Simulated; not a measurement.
**Geometry relaxation, with input and output: CH$_{5}$AlCl$_{2}$**

The run: geometry relaxation of CH$_{5}$AlCl$_{2}$. Method and program: RKS PBE0-D4/def2-TZVP.

The geometry is a transition state displaced along its imaginary mode. The reaction was set up to form Al1–C6 and H2–H5 and to break Al1–H2 and H5–C6 (atoms counted from 1 in the order of the input); sticks are drawn by distance alone. Figures and captions count atoms from 1; the log counts them from 0 in places.

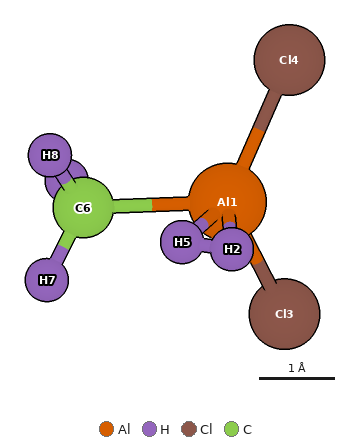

Figure 1. The starting structure (ball-and-stick view, seen at a tilt; atoms are numbered from 1 in the order of the input). Sticks mark near contacts. Bond lengths as drawn: Al–C 1.96 Å, Al–Cl 2.09 Å, Al–H 1.72 to 1.85 Å, C–H 1.08 to 1.10 Å and H–H 0.71 Å.

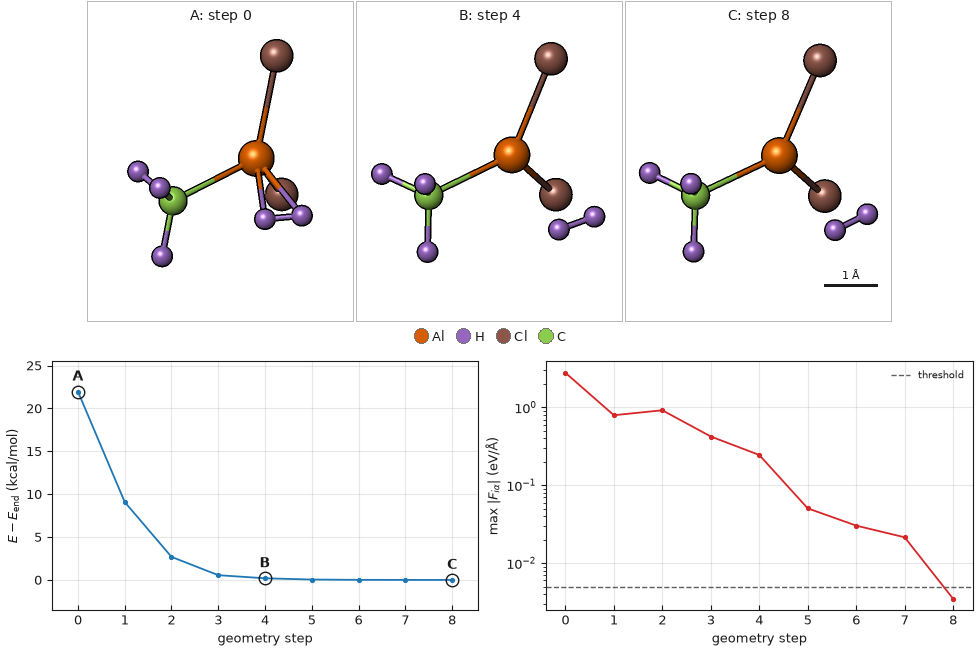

Figure 2. Frames of the relaxation (ball-and-stick view, seen at a tilt) above the curves, on which the letters mark them (the first geometry is step 0 here and step 1 in the log).

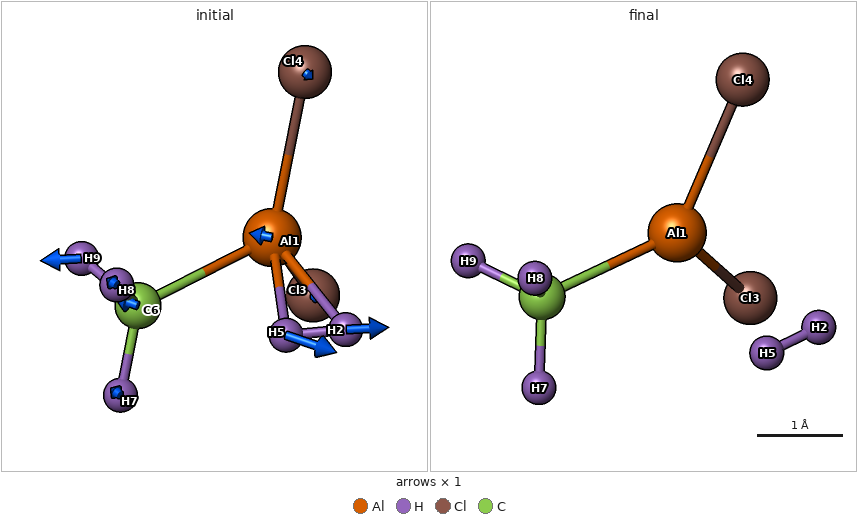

Figure 3. Before (left) and after (right) the relaxation, at one scale (ball-and-stick view, seen at a tilt). The blue arrows give the displacements, at true length. The largest move after the best rigid fit is that of H5, 0.70 Å. Largest moves by element: H 0.70 Å, C 0.34 Å, Al 0.30 Å, Cl 0.14 Å. Among the contacts that change: Al1–H5 1.715 → 2.376 Å, Al1–H2 1.849 → 2.389 Å, H2–H5 0.714 → 0.753 Å, Al1–C6 1.964 → 1.930 Å. Bonds break: Al1–H5 (1.72 → 2.38 Å). Among the angles that change: Al1–C6–H9 92.7° → 109.9°, Al1–C6–H7 119.4° → 111.6°, Cl3–Al1–C6 115.4° → 121.6°. After 8 geometry steps the energy has fallen by 22.0 kcal/mol. The largest force component goes from 2.8 to 0.0035 eV/Å. (Atoms are counted from 1 in the order of the input.)

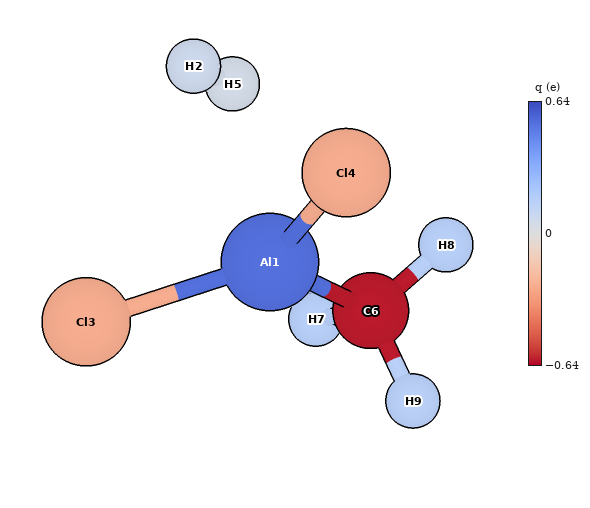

Figure 4. Mulliken charges, as the colour of each atom (ball-and-stick view, seen at a tilt; atoms are numbered from 1 in the order of the input). By element: Al +0.53, H +0.05 to +0.16, Cl −0.25 and C −0.61 e.

The input that produced these results follows, with the program's output.

Input file
```yaml
crystal:
  periodic: [false, false, false]
  atoms:
    - {symbol: Al, position_ang: [-0.637482, -0.002340, -0.698762]}
    - {symbol: H, position_ang: [0.601904, 1.346809, -0.951192]}
    - {symbol: Cl, position_ang: [-0.381900, -1.360429, -2.263922]}
    - {symbol: Cl, position_ang: [-2.476378, 0.923438, -0.351704]}
    - {symbol: H, position_ang: [0.732544, 0.971758, -0.358327]}
    - {symbol: C, position_ang: [0.442906, -0.349241, 0.904509]}
    - {symbol: H, position_ang: [1.466631, -0.732100, 0.791893]}
    - {symbol: H, position_ang: [0.429008, 0.382472, 1.722495]}
    - {symbol: H, position_ang: [-0.177232, -1.180266, 1.205110]}
basis:
  gaussian: {orbitals: def2-TZVP}
hamiltonian: {xc: pbe0, dispersion: d4}
relax: {f_tol: 0.005, max_steps: 200}
```

Launched with:
```bash
dft run in.yaml --threads 4 --pin off --events-out ev --progress --plain --max-ram 9574MiB
```

Output
```
Functional definition: PBE0
  name "PBE0"
  cite "Adamo & Barone, J. Chem. Phys. 110, 6158 (1999) doi:10.1063/1.478522"
  cite "Perdew, Burke & Ernzerhof, Phys. Rev. Lett. 77, 3865 (1996) doi:10.1103/PhysRevLett.77.3865"
  parent pbe
  parameter a = 0.25
  parameter kappa = 0.804
  parameter beta = 0.06672455060314922
  exchange = (1 - a)*pbe_x(kappa = kappa, mu = beta*pi^2/3) + a*exact_x
  correlation = pbe_c(beta = beta)
1215 factors; their error is unknown
mean field evaluation 1: about -32745.6721 eV, gradient 5.3e1 eV
mean field evaluation 2: about -32742.8173 eV, gradient 5.8e1 eV
mean field evaluation 4: about -32751.9661 eV, gradient 2.5e0 eV
mean field evaluation 8: about -32751.9805 eV, gradient 1.3e-2 eV
mean field evaluation 16: about -32752.0612 eV, gradient 2.6e-5 eV
mean field -32752.06123678 eV, -1203.6160503071 hartree, gradient 2.6e-5 eV, S^2 0.000000; 0 other end points of the search recorded, 0 dependent functions left out
the calculation of the forces begins
reference -32752.06126810 eV, -1203.6160514583 hartree; 29, 29 occupied and 143, 143 virtual orbitals, 1215 factors
relax step   1: F+E_penalty+E_count = -32752.23902202 eV  Δ(F+E_penalty+E_count) = +0.000e0 eV  max|allowed force component| = 2.790e0 eV/Å  Δτ_max = 0.0000 Å  (26 SCF iters, accepted)
these checks for a lower state are left out or cut short: starts, cluster_reference, orbital_swaps, neighbouring_geometries, increment
1215 factors; their error is unknown
mean field -32752.62063915 eV, -1203.6366079653 hartree, gradient 1.0e-5 eV, S^2 0.000000; 0 other end points of the search recorded, 0 dependent functions left out
the calculation of the forces begins
reference -32752.62067030 eV, -1203.6366091099 hartree; 29, 29 occupied and 143, 143 virtual orbitals, 1215 factors
relax step   2: F+E_penalty+E_count = -32752.79731933 eV  Δ(F+E_penalty+E_count) = -5.583e-1 eV  max|allowed force component| = 7.947e-1 eV/Å  Δτ_max = 0.1948 Å  (28 SCF iters, accepted)
these checks for a lower state are left out or cut short: starts, cluster_reference, orbital_swaps, neighbouring_geometries, increment
1215 factors; their error is unknown
mean field -32752.90013333 eV, -1203.6468791867 hartree, gradient 1.1e-5 eV, S^2 0.000000; 0 other end points of the search recorded, 0 dependent functions left out
the calculation of the forces begins
reference -32752.90016466 eV, -1203.6468803381 hartree; 29, 29 occupied and 143, 143 virtual orbitals, 1215 factors
relax step   3: F+E_penalty+E_count = -32753.07457798 eV  Δ(F+E_penalty+E_count) = -2.773e-1 eV  max|allowed force component| = 9.205e-1 eV/Å  Δτ_max = 0.1936 Å  (27 SCF iters, accepted)
these checks for a lower state are left out or cut short: starts, cluster_reference, orbital_swaps, neighbouring_geometries, increment
1215 factors; their error is unknown
mean field evaluation 32: about -32752.8573 eV, gradient 3.8e0 eV
mean field -32752.99332840 eV, -1203.6503040426 hartree, gradient 2.5e-5 eV, S^2 0.000000; 0 other end points of the search recorded, 0 dependent functions left out
the calculation of the forces begins
reference -32752.99335981 eV, -1203.6503051966 hartree; 29, 29 occupied and 143, 143 virtual orbitals, 1215 factors
relax step   4: F+E_penalty+E_count = -32753.16719919 eV  Δ(F+E_penalty+E_count) = -9.262e-2 eV  max|allowed force component| = 4.236e-1 eV/Å  Δτ_max = 0.1935 Å  (27 SCF iters, accepted)
these checks for a lower state are left out or cut short: starts, cluster_reference, orbital_swaps, neighbouring_geometries, increment
1215 factors; their error is unknown
mean field -32753.00898497 eV, -1203.6508794107 hartree, gradient 2.5e-5 eV, S^2 0.000000; 0 other end points of the search recorded, 0 dependent functions left out
the calculation of the forces begins
reference -32753.00901648 eV, -1203.6508805687 hartree; 29, 29 occupied and 143, 143 virtual orbitals, 1215 factors
relax step   5: F+E_penalty+E_count = -32753.18284125 eV  Δ(F+E_penalty+E_count) = -1.564e-2 eV  max|allowed force component| = 2.453e-1 eV/Å  Δτ_max = 0.1001 Å  (28 SCF iters, accepted)
these checks for a lower state are left out or cut short: starts, cluster_reference, orbital_swaps, neighbouring_geometries, increment
1215 factors; their error is unknown
mean field -32753.01544227 eV, -1203.6511167122 hartree, gradient 2.4e-5 eV, S^2 0.000000; 0 other end points of the search recorded, 0 dependent functions left out
the calculation of the forces begins
reference -32753.01547378 eV, -1203.6511178701 hartree; 29, 29 occupied and 143, 143 virtual orbitals, 1215 factors
relax step   6: F+E_penalty+E_count = -32753.18925946 eV  Δ(F+E_penalty+E_count) = -6.418e-3 eV  max|allowed force component| = 5.058e-2 eV/Å  Δτ_max = 0.0938 Å  (28 SCF iters, accepted)
these checks for a lower state are left out or cut short: starts, cluster_reference, orbital_swaps, neighbouring_geometries, increment
1215 factors; their error is unknown
mean field -32753.01702368 eV, -1203.6511748278 hartree, gradient 2.4e-5 eV, S^2 0.000000; 0 other end points of the search recorded, 0 dependent functions left out
the calculation of the forces begins
reference -32753.01705521 eV, -1203.6511759865 hartree; 29, 29 occupied and 143, 143 virtual orbitals, 1215 factors
relax step   7: F+E_penalty+E_count = -32753.19071664 eV  Δ(F+E_penalty+E_count) = -1.457e-3 eV  max|allowed force component| = 3.035e-2 eV/Å  Δτ_max = 0.0223 Å  (28 SCF iters, accepted)
these checks for a lower state are left out or cut short: starts, cluster_reference, orbital_swaps, neighbouring_geometries, increment
1215 factors; their error is unknown
mean field evaluation 64: about -32753.0173 eV, gradient 1.3e-3 eV
mean field -32753.01726722 eV, -1203.6511837777 hartree, gradient 2.4e-5 eV, S^2 0.000000; 0 other end points of the search recorded, 0 dependent functions left out
the calculation of the forces begins
reference -32753.01729872 eV, -1203.6511849355 hartree; 29, 29 occupied and 143, 143 virtual orbitals, 1215 factors
relax step   8: F+E_penalty+E_count = -32753.19105058 eV  Δ(F+E_penalty+E_count) = -3.339e-4 eV  max|allowed force component| = 2.149e-2 eV/Å  Δτ_max = 0.0247 Å  (28 SCF iters, accepted)
these checks for a lower state are left out or cut short: starts, cluster_reference, orbital_swaps, neighbouring_geometries, increment
1215 factors; their error is unknown
mean field -32753.01758716 eV, -1203.6511955355 hartree, gradient 2.4e-5 eV, S^2 0.000000; 0 other end points of the search recorded, 0 dependent functions left out
the calculation of the forces begins
reference -32753.01761868 eV, -1203.6511966939 hartree; 29, 29 occupied and 143, 143 virtual orbitals, 1215 factors
relax step   9: F+E_penalty+E_count = -32753.19127309 eV  Δ(F+E_penalty+E_count) = -2.225e-4 eV  max|allowed force component| = 3.485e-3 eV/Å  Δτ_max = 0.0117 Å  (30 SCF iters, accepted)
1215 factors; their error is unknown
mean field -32753.01758716 eV, -1203.6511955355 hartree, gradient 2.7e-5 eV, S^2 0.000000; 1 other end points of the search recorded, 0 dependent functions left out
the calculation of the forces begins
reference -32753.01761868 eV, -1203.6511966939 hartree; 29, 29 occupied and 143, 143 virtual orbitals, 1215 factors
Total energy: -32753.19130461 eV, -1203.6575795341 hartree
Atom 0 at    -0.682871    -0.214712    -0.493679 Å, force    -0.000680     0.001850    -0.002792 eV/Å
Atom 1 at     0.529994     1.642780    -1.380089 Å, force    -0.000078    -0.000093     0.000107 eV/Å
Atom 2 at    -0.340524    -1.229493    -2.296147 Å, force    -0.000338     0.000957     0.000815 eV/Å
Atom 3 at    -2.389978     1.000952    -0.431447 Å, force     0.001024    -0.000676    -0.000472 eV/Å
Atom 4 at     0.938685     1.500466    -0.763544 Å, force    -0.000630     0.000366    -0.001229 eV/Å
Atom 5 at     0.337843    -0.606671     1.096710 Å, force    -0.000285    -0.002555     0.002426 eV/Å
Atom 6 at     1.369655    -0.873682     0.855937 Å, force    -0.001494    -0.001352     0.000706 eV/Å
Atom 7 at     0.342573     0.238398     1.789319 Å, force    -0.001003    -0.001731     0.000291 eV/Å
Atom 8 at    -0.105375    -1.457935     1.623040 Å, force     0.003485     0.003234     0.000148 eV/Å
Dipole moment:     0.370012     0.098089     0.289426 e Å
```

Trajectory as extended XYZ (Å, eV, eV/Å), 9 frames, from step=1 to step=9
```
9
Properties=species:S:1:pos:R:3:forces:R:3 step=1 energy=-32752.23902
Al   -0.6375   -0.0023   -0.6988   -0.1389  -0.8099   0.8100
H     0.6019    1.3468   -0.9512   -0.1997   2.1493  -2.7900
Cl   -0.3819   -1.3604   -2.2639    0.0135   0.1957  -0.1517
Cl   -2.4764    0.9234   -0.3517    0.0505   0.1519  -0.1896
H     0.7325    0.9718   -0.3583    0.9529  -0.5530   1.7066
C     0.4429   -0.3492    0.9045   -0.2247  -0.4083   0.1842
H     1.4666   -0.7321    0.7919   -0.2492   0.0617  -0.1644
H     0.4290    0.3825    1.7225   -0.1361  -0.0462  -0.2263
H    -0.1772   -1.1803    1.2051   -0.0685  -0.7411   0.8213
9
Properties=species:S:1:pos:R:3:forces:R:3 step=2 energy=-32752.79732
Al   -0.6231   -0.0351   -0.6439   -0.3547  -0.7947   0.5611
H     0.5889    1.4553   -1.0945    0.1156   0.2063  -0.1196
Cl   -0.3724   -1.3164   -2.2783    0.0279   0.1480  -0.1569
Cl   -2.4504    0.9490   -0.3818    0.0200   0.1546  -0.1524
H     0.7599    1.0670   -0.4433    0.4407   0.7001  -0.3538
C     0.4047   -0.4335    0.9631   -0.1748  -0.2467   0.0755
H     1.4404   -0.7544    0.7912   -0.1989  -0.0134  -0.0278
H     0.4047    0.3579    1.7232   -0.0890  -0.1202  -0.1073
H    -0.1527   -1.2896    1.3644    0.2133  -0.0340   0.2813
9
Properties=species:S:1:pos:R:3:forces:R:3 step=3 energy=-32753.07458
Al   -0.6569   -0.1350   -0.5611   -0.2682  -0.1847  -0.0707
H     0.5586    1.5256   -1.2111    0.2853  -0.3460   0.7248
Cl   -0.3666   -1.2460   -2.3307   -0.0113   0.1401   0.1447
Cl   -2.4302    1.0023   -0.4492    0.1854  -0.0745  -0.0351
H     0.8100    1.1926   -0.5386   -0.0958   0.6838  -0.9205
C     0.3794   -0.5096    1.0261   -0.1669  -0.4208   0.3160
H     1.4190   -0.7821    0.8012   -0.1858  -0.0256   0.0175
H     0.3857    0.3290    1.7346   -0.0658  -0.1483  -0.0845
H    -0.0991   -1.3766    1.5289    0.3230   0.3760  -0.0922
9
Properties=species:S:1:pos:R:3:forces:R:3 step=4 energy=-32753.16720
Al   -0.6688   -0.1749   -0.5261   -0.1419  -0.1081  -0.0255
H     0.5583    1.6065   -1.3078    0.1434  -0.1907   0.3846
Cl   -0.3595   -1.2316   -2.3168    0.0100   0.0539   0.0557
Cl   -2.4095    1.0011   -0.4490    0.0762  -0.0184  -0.0050
H     0.8636    1.3386   -0.6538   -0.0818   0.2801  -0.4236
C     0.3531   -0.5667    1.0657   -0.0399  -0.2171   0.2159
H     1.3896   -0.8286    0.8252   -0.0867   0.0040   0.0201
H     0.3587    0.2821    1.7586   -0.0118  -0.0743  -0.0454
H    -0.0856   -1.4263    1.6041    0.1325   0.2706  -0.1768
9
Properties=species:S:1:pos:R:3:forces:R:3 step=5 energy=-32753.18284
Al   -0.7008   -0.2085   -0.5212   -0.0196  -0.0585   0.0489
H     0.5884    1.6319   -1.3045    0.0948  -0.0791   0.1980
Cl   -0.3753   -1.2571   -2.3094    0.0021   0.0495   0.0235
Cl   -2.4286    0.9795   -0.4390    0.0497  -0.0032  -0.0214
H     0.9331    1.4101   -0.6625   -0.1041   0.1101  -0.2453
C     0.3413   -0.5762    1.0642   -0.0174  -0.0836   0.0797
H     1.3753   -0.8305    0.8129   -0.0360  -0.0012   0.0044
H     0.3462    0.2794    1.7459   -0.0093  -0.0288  -0.0187
H    -0.0796   -1.4285    1.6137    0.0397   0.0948  -0.0690
9
Properties=species:S:1:pos:R:3:forces:R:3 step=6 energy=-32753.18926
Al   -0.7003   -0.2316   -0.4926    0.0253   0.0506  -0.0326
H     0.5515    1.6487   -1.3646   -0.0034  -0.0235   0.0243
Cl   -0.3479   -1.2217   -2.3061   -0.0034  -0.0275   0.0073
Cl   -2.3926    1.0044   -0.4451   -0.0168  -0.0131   0.0192
H     0.9267    1.4669   -0.7369    0.0140   0.0299  -0.0203
C     0.3365   -0.6043    1.0926   -0.0002   0.0002  -0.0004
H     1.3681   -0.8603    0.8394    0.0099   0.0052  -0.0034
H     0.3401    0.2505    1.7729    0.0051   0.0102   0.0011
H    -0.0820   -1.4525    1.6406   -0.0306  -0.0319   0.0049
9
Properties=species:S:1:pos:R:3:forces:R:3 step=7 energy=-32753.19072
Al   -0.6947   -0.2243   -0.4952    0.0039   0.0111  -0.0087
H     0.5476    1.6465   -1.3660    0.0093  -0.0150   0.0281
Cl   -0.3493   -1.2299   -2.3019    0.0006  -0.0060   0.0048
Cl   -2.3965    0.9987   -0.4387   -0.0012  -0.0042   0.0064
H     0.9398    1.4840   -0.7428   -0.0104   0.0158  -0.0304
C     0.3356   -0.6049    1.0922    0.0054  -0.0046   0.0115
H     1.3676   -0.8632    0.8420   -0.0006   0.0023   0.0042
H     0.3397    0.2480    1.7755    0.0043  -0.0029   0.0002
H    -0.0898   -1.4546    1.6350   -0.0112   0.0035  -0.0162
9
Properties=species:S:1:pos:R:3:forces:R:3 step=8 energy=-32753.19105
Al   -0.6843   -0.2148   -0.4951    0.0215   0.0181   0.0025
H     0.5274    1.6341   -1.3727   -0.0018   0.0112  -0.0152
Cl   -0.3409   -1.2295   -2.2970   -0.0031  -0.0036  -0.0030
Cl   -2.3907    1.0013   -0.4320   -0.0055  -0.0011  -0.0010
H     0.9395    1.4961   -0.7578    0.0010  -0.0042   0.0061
C     0.3397   -0.6026    1.0941   -0.0153  -0.0147   0.0002
H     1.3715   -0.8709    0.8551   -0.0010  -0.0038  -0.0062
H     0.3444    0.2407    1.7886   -0.0069   0.0028  -0.0012
H    -0.1066   -1.4542    1.6170    0.0110  -0.0046   0.0177
9
Properties=species:S:1:pos:R:3:forces:R:3 step=9 energy=-32753.19127
Al   -0.6829   -0.2147   -0.4937   -0.0007   0.0019  -0.0028
H     0.5300    1.6428   -1.3801   -0.0001  -0.0001   0.0001
Cl   -0.3405   -1.2295   -2.2961   -0.0003   0.0010   0.0008
Cl   -2.3900    1.0010   -0.4314    0.0010  -0.0007  -0.0005
H     0.9387    1.5005   -0.7635   -0.0006   0.0004  -0.0012
C     0.3378   -0.6067    1.0967   -0.0003  -0.0026   0.0024
H     1.3697   -0.8737    0.8559   -0.0015  -0.0014   0.0007
H     0.3426    0.2384    1.7893   -0.0010  -0.0017   0.0003
H    -0.1054   -1.4579    1.6230    0.0035   0.0032   0.0001
```

Key numbers

| quantity | value |
| --- | --- |
| outcome | converged |
| total energy | −32753.1913 eV |
| mean-field energy | −32753.0176 eV |
| dispersion energy | −0.1737 eV |
| SCF solution under orbital rotations | stable |
| largest force (length of the vector) at the end | 0.005 eV/Å |
| dipole moment | 2.31 D |
| hardware | 4 threads of Arm Neoverse V1, 23 GiB of memory available, shared host |
| wall time | 25 s (CPU time 93 s) |
| peak memory | 0.44 GiB |
